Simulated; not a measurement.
# Structure of ZrBr₄

ZrBr₄, cubic, space group Pa3̄ (No. 205), a = 11.791 Å. This is the relaxed structure, by r²SCAN.

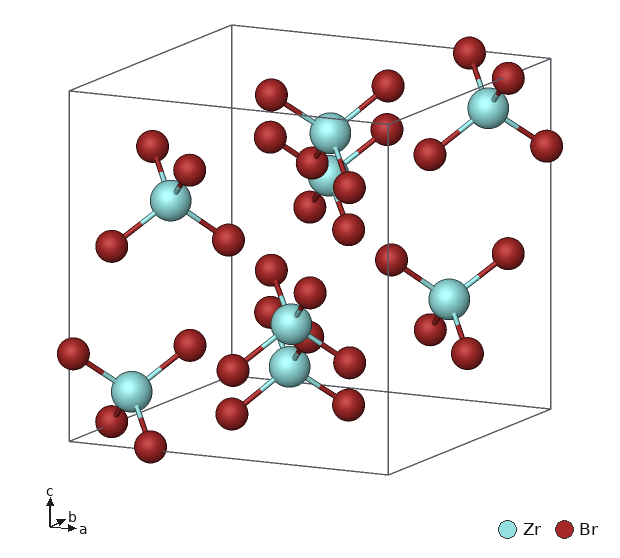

Thin lines mark the conventional cell.

**By how many Br atoms is Zr surrounded, and in which shape?** Four Br, at the corners of a regular tetrahedron, 2.47 Å away.

**And seen from Br: to which atoms is it bound?** To one Zr.

**Which formula do these two numbers give?** Each Zr has 4 bonds to Br and each Br has 1 to Zr, so there are 4/1 = 4 Br for each Zr: ZrBr₄.

The run says nothing on whether this crystal structure is the stable one.

Run time: 3.2 min on 4 threads of Arm Neoverse V2, shared host (cell relaxation, r2SCAN, ZrBr4, 40 atoms, k-mesh 3×3×3, cutoff 500 eV).
